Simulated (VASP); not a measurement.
# Atoms in NiS₂

Vaesite (NiS₂), cubic, space group Pa3̄ (No. 205), with a = 5.480 Å. This is the relaxed structure, by LDA in VASP.

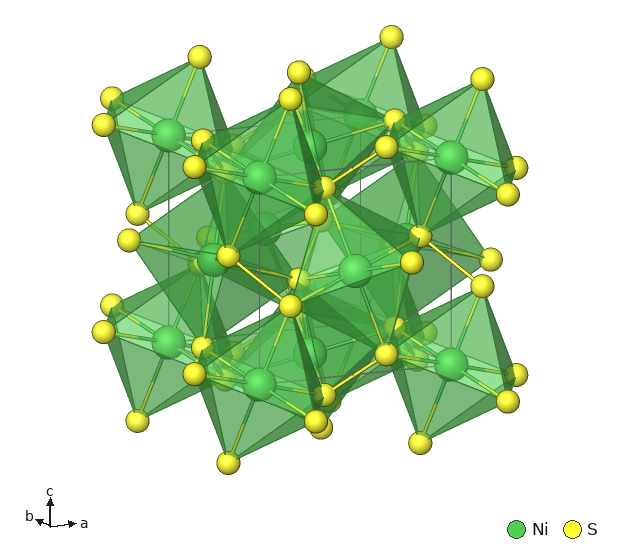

The Ni atoms sit inside the shaded polyhedra. The frame is the conventional cell. Atoms beyond the cell are drawn where they complete the neighbours of those inside.

Around each Ni lie six S, at the corners of an octahedron, 2.30 Å away. The NiS₆ octahedra share corners with one another. Each S is bound to three Ni and one S. Taken together, the bonds run through the whole crystal in three dimensions.

With 4 formula units in a cell of 164.5 Å³ the density is 4.96 g/cm³. The relaxed cell's volume is 10.6 % smaller than the measured one.

Cost of the run (VASP, cell relaxation, LDA, spin-polarised, NiS2, 12 atoms, k-mesh 4×4×4, cutoff 520 eV): 3.9 min of wall time on 8 MPI ranks of Intel Xeon 6975P-C (Granite Rapids), shared host.
